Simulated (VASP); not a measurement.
# Electronic density of states of In₂Ni₃S₂

In₂Ni₃S₂ (space group R3̄m, No. 166); a = 5.255 Å and c = 13.360 Å. A PBEsol+U calculation with U = 4 eV on Ni d in VASP (7 × 7 × 7 k-points). The cell was relaxed with PBEsol+U. Zero is the Fermi level.

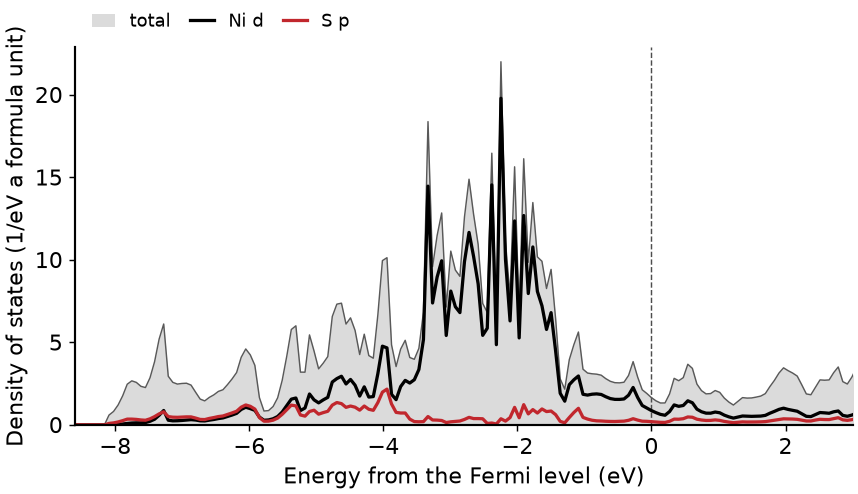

The density of states at the Fermi level is 1.6 per eV and formula unit; within 0.3 eV of it the states are mostly Ni d (about 55 %). That is little beside the 5.2 that the 2 eV below average. By $\gamma = \pi^2 k_B^2 N(E_F)/3$ this means an electronic heat capacity of 3.9 mJ/(mol K²) times the temperature, before electron–phonon coupling raises it. The filled states reach without a break from zero down to about −8.1 eV and hold 44 electrons a formula unit; taken together they are mostly Ni d (about 60 %). The run's other 24 electrons a formula unit lie deeper. The run allowed for magnetic moments and ended with none. Shares are parts of the total, and like the curves by orbital they count only what lies inside spheres round the atoms. No spin–orbit coupling is included, which for In changes the states noticeably.

Measured cost: 72 s on 4 MPI ranks of Intel Xeon Platinum 8488C (Sapphire Rapids), shared host (VASP, SCF and DOS, PBEsol+U, spin-polarised, In2Ni3S2, 7 atoms, k-mesh 7×7×7, cutoff 400 eV).
